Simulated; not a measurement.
## Run report: CsCd4As3, single-point calculation

- system: CsCd4As3 (8 atoms in the cell)
- method: DFT LDA, scalar-relativistic, plane waves, PAW, no spin polarisation

The structure derives from an entry of the Crystallography Open Database. Figures and captions count atoms from 1; the log counts them from 0 in places.

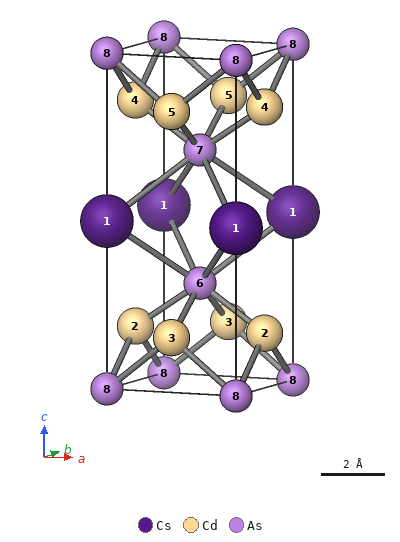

Figure 1. The structure as given in the input (ball-and-stick view of the cell of the calculation, seen slightly off an axis; atoms are numbered from 1 in the order of the input). An atom can appear more than once, as a periodic image. Near neighbours in the periodic cell (some may lie outside the picture): Cs has 8 As at 3.83 Å; Cd has 4 As at 2.70 to 2.86 Å; As has 4 Cd at 2.70 Å and 4 Cs at 3.83 Å; As has 8 Cd at 2.86 Å.

### Input
```yaml
crystal:
  lattice:
    - [4.499, 0.0, 0.0]
    - [0.0, 4.499, 0.0]
    - [0.0, 0.0, 10.787]
  atoms:
    - { symbol: Cs, position: [0.0, 0.0, 0.5] }
    - { symbol: Cd, position: [0.0, 0.5, 0.16323] }
    - { symbol: Cd, position: [0.5, 0.0, 0.16323] }
    - { symbol: Cd, position: [0.0, 0.5, 0.83677] }
    - { symbol: Cd, position: [0.5, 0.0, 0.83677] }
    - { symbol: As, position: [0.5, 0.5, 0.3015] }
    - { symbol: As, position: [0.5, 0.5, 0.6985] }
    - { symbol: As, position: [0.0, 0.0, 0.0] }
basis:
  ecutwfc: 420
  fft_grid_basis: typed
kpoints:
  mp_grid: { grid: [8, 8, 4] }
hamiltonian:
  xc: lda
  pseudopotentials: { kind: paw }
scf:
  occupations: { method: gaussian, width: 0.05 }
output:
  forces: true
  stress: true
  eigenvalues: true
  bader: true
  write_density: true
  volumetric_format: npy
```

Run on 2 threads of Arm Neoverse N1, 98 GiB of memory available, shared host.

Launched with:
```bash
dft run input.yaml --threads 2 --pin off --max-ram 4096MiB --backend cpu --events-out ev --progress --plain --runs-dir out
```

### What the program printed
```
Engine: dft, aarch64-unknown-linux-gnu
Pseudopotentials: kind: paw
Pseudopotential: Cs, paw, valence charge 9, recommended cutoff 420 eV (normal), Cs.paw
Pseudopotential: Cd, paw, valence charge 20, recommended cutoff 420 eV (normal), Cd.paw
Pseudopotential: As, paw, valence charge 15, recommended cutoff 420 eV (normal), As.paw
Functional definition: SPW92
  exchange = slater_x
  correlation = pw_c
Crystal: 8 atoms, lattice volume = 218.340 Å³
Basis set: ecut = 420 eV, 4309 PW (Γ)
Bands: 81, of which v1, the nominal top of the filled ones, is band 67 counted from 1 (66 counted from 0)
Symmetry: 16 space group operations
Space group: P4/mmm (ITA 123), of the structure as read, at distance tolerance 6.0e-5 Å
k-points: 45 of 256
Non-local potential: Cs, projectors of the file, l = 0: 3, l = 1: 2, l = 2: 2, l = 3: 2
Non-local potential: Cd, projectors of the file, l = 0: 3, l = 1: 2, l = 2: 2, l = 3: 1
Non-local potential: As, projectors of the file, l = 0: 2, l = 1: 2, l = 2: 3, l = 3: 1
PAW form: soft (Blöchl's): semilocal exchange-correlation on the pseudo side does not see the compensation charge
PAW frozen core: Cs, regenerated for the run's functional, and the local potential with it (the file was generated under x = pbe(κ = 0.804, μ = 0.2195149727645171), c = pbe(β = 0.06672455060314922))
PAW frozen core: Cd, regenerated for the run's functional, and the local potential with it (the file was generated under x = pbe(κ = 0.804, μ = 0.2195149727645171), c = pbe(β = 0.06672455060314922))
PAW frozen core: As, regenerated for the run's functional, and the local potential with it (the file was generated under x = pbe(κ = 0.804, μ = 0.2195149727645171), c = pbe(β = 0.06672455060314922))
PAW one-centre angular grid: Cs, 194 points (default); XC on 64 Gauss nodes
PAW one-centre angular grid: Cd, 590 points (default); XC on 64 Gauss nodes
PAW one-centre angular grid: As, 590 points (default); XC on 64 Gauss nodes
Initial density: superposition of atomic densities (neutral atoms: chi_scale 0, normalization atom), corrected by the library's trained network
Initial wavefunctions: pseudopotential atomic-orbital guess
Functional: x = slater, c = lda
SCF iter   1: F=—  HF=-52299.231705 eV  |F-HF|=—  |Δ(HF+E_count)|=         —  Δρ=7.05e-3  dr2=8.00e-2  ethr=1.77e-3  ⟨swp⟩=5.9  Hψ=12730  notcnv=0  defer=38
preconditioner: auto → Resta (q_TF=auto, 2.515 Å⁻¹)  ε∞=4.4  [insulator: Δε(μ)=0.060 eV  Ē_g=11.527 eV  σ=0.050 eV  W_gap=0.60  n_scr=56 (ndim 8)  ℏωp=21.3 eV  f_vac=0.100  D(μ)=0.16/eV (n_scr^D=0)  ε∞_Penn≈4.4]
SCF iter   2: F=—  HF=-52299.208554 eV  |F-HF|=—  |Δ(HF+E_count)|=   2.32e-2  Δρ=2.72e-3  dr2=1.24e-2  ethr=5.97e-5  ⟨swp⟩=2.0  Hψ=5879  notcnv=0  defer=316
SCF iter   3: F=—  HF=-52299.206041 eV  |F-HF|=—  |Δ(HF+E_count)|=   2.51e-3  Δρ=9.97e-4  dr2=1.83e-3  ethr=9.25e-6  ⟨swp⟩=2.0  Hψ=3666  notcnv=0  defer=187
automatic band count: iteration 3 solves 78 bands in place of 81: the levels show a gap, and the empty bands left out lie too high to hold charge; the band table lists the bands solved (type scf.n_extra_bands for more)
SCF iter   4: F=—  HF=-52299.205855 eV  |F-HF|=—  |Δ(HF+E_count)|=   1.85e-4  Δρ=1.65e-4  dr2=8.21e-5  ethr=1.37e-6  ⟨swp⟩=2.0  Hψ=3698  notcnv=0  defer=187
SCF iter   5: F=—  HF=-52299.205862 eV  |F-HF|=—  |Δ(HF+E_count)|=   6.76e-6  Δρ=5.78e-5  dr2=1.18e-5  ethr=6.13e-8  ⟨swp⟩=2.0  Hψ=5370  notcnv=0  defer=187
SCF iter   6: F=—  HF=-52299.205860 eV  |F-HF|=—  |Δ(HF+E_count)|=   1.72e-6  Δρ=2.35e-5  dr2=1.85e-6  ethr=8.80e-9  ⟨swp⟩=2.0  Hψ=5596  notcnv=0  defer=187
SCF iter   7: F=—  HF=-52299.205861 eV  |F-HF|=—  |Δ(HF+E_count)|=   1.68e-7  Δρ=8.76e-6  dr2=6.59e-7  ethr=1.38e-9  ⟨swp⟩=2.0  Hψ=5596  notcnv=0  defer=187
SCF iter   8: F=-52299.205860 eV  HF=-52299.205860 eV  |F-HF|=2.36e-9  |Δ(HF+E_count)|=   4.50e-8  Δρ=3.03e-6  dr2=2.92e-8  ethr=7.46e-11  ⟨swp⟩=7.7  Hψ=14014  notcnv=0
SCF 1 converged in 8 iterations: F = -52299.205860 eV  dr2 = 2.92e-8
  greatest PAW one-centre occupation: 1.000 electrons in one spin orbital (limit 2), on the Cd atom at site 4 (counted from 0), in its partial waves of l = 0
```

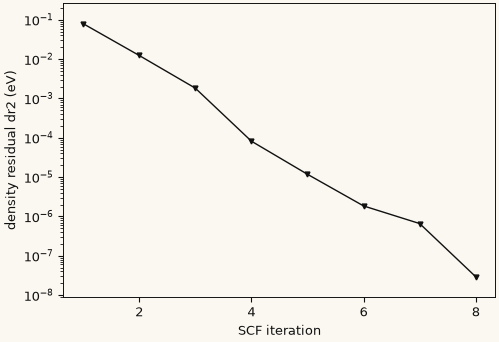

Figure 2. Convergence of the self-consistent field: density residual dr2 against the SCF iteration. The residual falls at every step.

```
SCF converged after 8 iterations
Free energy (F): -52299.205860 eV
Harris-Foulkes:  -52299.205860 eV  (|F-HF|=2.36e-9)
Internal energy: -52299.205749 eV  (E = F + TS)
E sigma→0 (E₀):  -52299.205805 eV
Entropy (-TS):   -0.000111 eV (-0.014 meV/atom)
Fermi energy:    9.459889 eV
--- Per-component energies (eV) ---
  E_band       = -2696.047145
  E_kinetic    = 2474.010073
  E_local      = -26488.618324  (includes V_loc(G=0)·N_el)
  E_nonlocal   = -1802.419406
  E_hartree    = 12938.792710
  E_xc         = -1112.521083
  E_vxc        = -1251.868415  (∫ρ·V_xc dr)
  E_paw        = -25951.316705  (= ΣΔE_a)
  E_vpaw       = -1504.748584  (= ΣTr[D̂ρ^β])
  E_aug_tail   = 0.000071  (compensation charges beyond the density's cutoff)
  E_ewald      = -12366.695607
  E_core_change = 9.562522  (= ΣΔE_core)
  E_smearing   = -0.000111  (= −TS)
  E_closure    = 0.000000  (closes the sum)
  Σ components = -52299.205860   (vs F -52299.205860, Δ=0.00e0)
--- Forces (eV/Å), atoms counted from 1 ---
  atom   1  Cs    -0.00000000    -0.00000000     0.00000000
  atom   2  Cd     0.00000000     0.00000000    -0.01128223
  atom   3  Cd     0.00000000     0.00000000    -0.01128223
  atom   4  Cd     0.00000000     0.00000000     0.01128223
  atom   5  Cd     0.00000000     0.00000000     0.01128223
  atom   6  As    -0.00000000     0.00000000    -0.17120347
  atom   7  As     0.00000000     0.00000000     0.17120347
  atom   8  As    -0.00000000     0.00000000     0.00000000
  max |Σ_I F_I| component: 2.07e-30 eV/Å
--- Stress (GPa, compression-positive) ---
       -2.550995       0.000000       0.000000
        0.000000      -2.550995       0.000000
        0.000000       0.000000      -2.229378
  P = ⅓ Tr σ = -2.4438 GPa (-24.438 kbar)
--- Band table (eV; the first three rows and the last of 45) ---
  k-point 0: bands = ["-93.0795", "-93.0795", "-93.0781", "-93.0780", "-54.2412", "-54.2412", "-54.2410", "-54.2410", "-54.2177", "-54.2159", "-54.2154", "-54.2137", "-54.1973", "-54.1973", "-54.1971", "-54.1971", "-25.9710", "-25.9710", "-25.9670", "-25.9640", "-25.9582", "-25.6805", "-25.6805", "-25.6786", "-25.6786", "-25.6786", "-25.6786", "-25.6748", "-25.6748", "-25.6727", "-25.6725", "-12.6828", "-2.1911", "-1.7867", "-1.6245", "0.1916", "0.1921", "0.2127", "0.3634", "0.3634", "0.3721", "0.4096", "0.5680", "0.5680", "0.7446", "0.7446", "0.8437", "0.8437", "0.8692", "0.9449", "0.9449", "1.0765", "1.0799", "1.0917", "1.1076", "1.1252", "1.3952", "1.3981", "4.8484", "6.1411", "7.0582", "7.0582", "8.0391", "8.0391", "9.3695", "9.3695", "9.4145", "9.5029", "9.6036", "10.5487", "10.8828", "11.6324", "11.8029", "13.1664", "13.1664", "13.8155", "14.3052", "14.6929"]
  k-point 1: bands = ["-93.0795", "-93.0795", "-93.0781", "-93.0780", "-54.2412", "-54.2412", "-54.2410", "-54.2410", "-54.2177", "-54.2159", "-54.2154", "-54.2137", "-54.1973", "-54.1973", "-54.1971", "-54.1971", "-25.9710", "-25.9710", "-25.9670", "-25.9640", "-25.9582", "-25.6805", "-25.6805", "-25.6786", "-25.6786", "-25.6786", "-25.6786", "-25.6748", "-25.6748", "-25.6727", "-25.6725", "-12.6828", "-2.2007", "-1.7628", "-1.6366", "0.1916", "0.2127", "0.2227", "0.3405", "0.3724", "0.3724", "0.4522", "0.5471", "0.5471", "0.7565", "0.7565", "0.8436", "0.8436", "0.8457", "0.8694", "0.9453", "0.9453", "1.0765", "1.0799", "1.1250", "1.3219", "1.3952", "1.3981", "4.7473", "6.3373", "7.0376", "7.0376", "8.0845", "8.0845", "8.7345", "9.3418", "9.3418", "9.6233", "10.2471", "10.6535", "10.6983", "11.5535", "12.0218", "13.1542", "13.1542", "13.2778", "13.7003", "14.8151"]
  k-point 2: bands = ["-93.0795", "-93.0795", "-93.0781", "-93.0780", "-54.2412", "-54.2412", "-54.2410", "-54.2410", "-54.2177", "-54.2159", "-54.2154", "-54.2137", "-54.1973", "-54.1973", "-54.1971", "-54.1971", "-25.9710", "-25.9710", "-25.9670", "-25.9640", "-25.9582", "-25.6805", "-25.6805", "-25.6786", "-25.6786", "-25.6786", "-25.6786", "-25.6748", "-25.6748", "-25.6727", "-25.6725", "-12.6828", "-2.2097", "-1.7335", "-1.6547", "0.1916", "0.2127", "0.2866", "0.2866", "0.3833", "0.3833", "0.5109", "0.5260", "0.5260", "0.6971", "0.7667", "0.7667", "0.8435", "0.8435", "0.8696", "0.9457", "0.9457", "1.0764", "1.0799", "1.1248", "1.3952", "1.3981", "1.4123", "4.6610", "6.5432", "7.0182", "7.0182", "8.1303", "8.1303", "8.3904", "9.3125", "9.3125", "9.6453", "10.5695", "10.7005", "10.8839", "11.1572", "12.7319", "12.8523", "12.8738", "13.1424", "13.1424", "14.6988"]
  k-point 44: bands = ["-93.0788", "-93.0788", "-93.0787", "-93.0787", "-54.2483", "-54.2481", "-54.2319", "-54.2318", "-54.2166", "-54.2166", "-54.2148", "-54.2148", "-54.2068", "-54.2067", "-54.1902", "-54.1901", "-25.9711", "-25.9711", "-25.9668", "-25.9636", "-25.9583", "-25.6801", "-25.6801", "-25.6788", "-25.6788", "-25.6788", "-25.6788", "-25.6749", "-25.6749", "-25.6725", "-25.6723", "-12.6271", "-1.7578", "-1.3940", "-1.3556", "0.2815", "0.2815", "0.3614", "0.3614", "0.4042", "0.4042", "0.5031", "0.5359", "0.7301", "0.7301", "0.7620", "0.7620", "0.8200", "0.8200", "0.9347", "0.9446", "0.9957", "1.0054", "1.1453", "1.1453", "1.3237", "1.4488", "1.4510", "4.6640", "4.6640", "5.8191", "5.8191", "6.0633", "6.8617", "6.8617", "7.0224", "7.3758", "10.3671", "10.9554", "10.9554", "12.2551", "12.3993", "12.9577", "13.3418", "13.3418", "15.9335", "15.9335", "16.0944"]
--- Bader charges: 8 sites ---
  site symbol  charge [e]  shift [e]
     0     Cs      0.7280     0.0000
     1     Cd      0.3516     0.0003
     2     Cd      0.3516     0.0003
     3     Cd      0.3516     0.0003
     4     Cd      0.3516     0.0003
     5     As     -0.7038     0.0005
     6     As     -0.7039     0.0005
     7     As     -0.7268     0.0000
  estimated error of the sums over rays = 2.6e-4 e
```

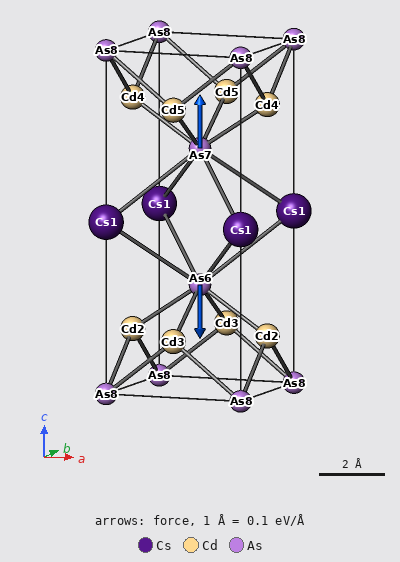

Figure 3. Forces on the atoms as blue arrows (ball-and-stick view of the cell of the calculation, seen slightly off an axis; atoms are numbered from 1 in the order of the input); the smallest are left out. The largest act on As6, As7 (0.17 eV/Å). The geometry is not a stationary point of this energy.

### Results in brief

| quantity | value |
| --- | --- |
| outcome | converged |
| space group (tolerance 0.01 Å) | P4/mmm (123) |
| electrons treated | 134 |
| free energy | −52299.2059 eV |
| Fermi energy | 9.460 eV |
| gap on the k-point mesh | 0.09 eV |
| pressure | −2.44 GPa |
| largest force (length of the vector) | 0.171 eV/Å |
| wall time | 72 s (CPU time 2.4 min) |
| peak memory | 0.85 GiB |
